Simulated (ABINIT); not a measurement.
System: Os, space group P6_3/mmc (No. 194).

Input file:
```
ndtset 7
getwfk -1
scalecart1 3*0.9795861087
scalecart2 3*0.9864848297
scalecart3 3*0.9932883884
scalecart4 3*1.0000000000
scalecart5 3*1.0066227096
scalecart6 3*1.0131594038
scalecart7 3*1.0196128224

pp_dirpath "./"
pseudos "Os.GGA_PBE-JTH.xml"

acell 3*1.0
rprim
     5.1667001973     0.0000000000     0.0000000000
    -2.5833500987     4.4744936247     0.0000000000
     0.0000000000     0.0000000000     8.1630499405
ntypat 1
znucl 76
natom 2
typat 1 1
xred
     0.6666666667     0.3333333333     0.7500000000
     0.3333333333     0.6666666667     0.2500000000

ecut 15.0
pawecutdg 30.0

kptopt 1
ngkpt 11 11 6
nshiftk 1
shiftk 0.0 0.0 0.0

ixc 14

nband 12
occopt 3
tsmear 0.00183747

nstep 100
tolvrs 1.0e-9

iomode 3
prtwf 1
prtden 0
prteig 0
prtebands 0
```

Command:
```bash
abinit run.abi > log 2>&1
```

Computed with ABINIT 10.8.3: plane-wave DFT, no spin polarisation; energies at scaled volumes of the given cell, shape and fractions fixed, counted from the fit's minimum, third-order Birch-Murnaghan fit. Level: revPBE.

```tsv
setting	value
k mesh	11×11×6
occupations	Fermi–Dirac
smearing width	0.05 eV
potentials	JTH PAW PBE v2.0
wave cutoff	408.2 eV
program settings	ecut fine grid 816.342 eV
```

Describe the result: the energy and pressure against volume. The volume takes the values 13.14, 13.42, 13.70, 13.98, 14.26, 14.54, 14.82 Å³/atom.

A third-order Birch–Murnaghan fit gives V0 = 14.38 Å³/atom, B0 = 391 GPa and B′ = 4.9. The energy is 156 meV/atom at volume 13.14 Å³/atom and 15 meV/atom at 14.82 Å³/atom; the lowest computed point is at volume 14.26 Å³/atom (1 meV/atom), in a single well. The pressure falls from 43.78 GPa at volume 13.14 Å³/atom to −10.98 GPa at 14.82 Å³/atom, and changes sign near 14.38 Å³/atom.

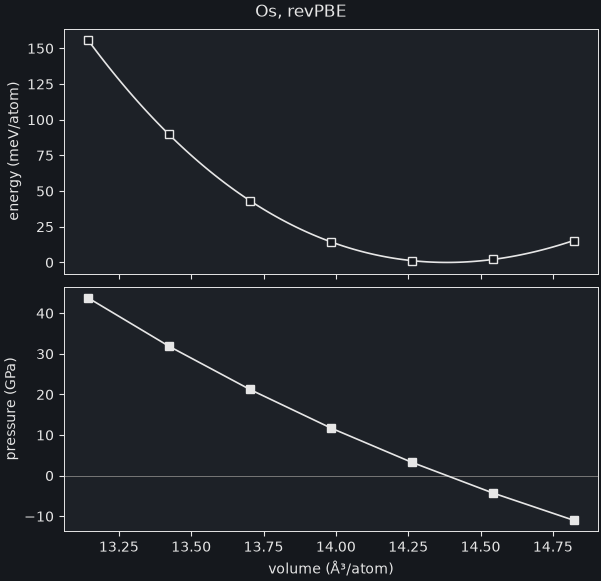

Keep in mind: pressures at fixed basis lie under the slope of the energies; shape and atomic fractions are frozen while scaling, which makes layered, chain and framework solids too stiff.

The revPBE equation of state behind this (2 atoms in its input) took 57 s of wall time on one thread of Arm Neoverse V2. The host was shared with other jobs, which can slow a run.
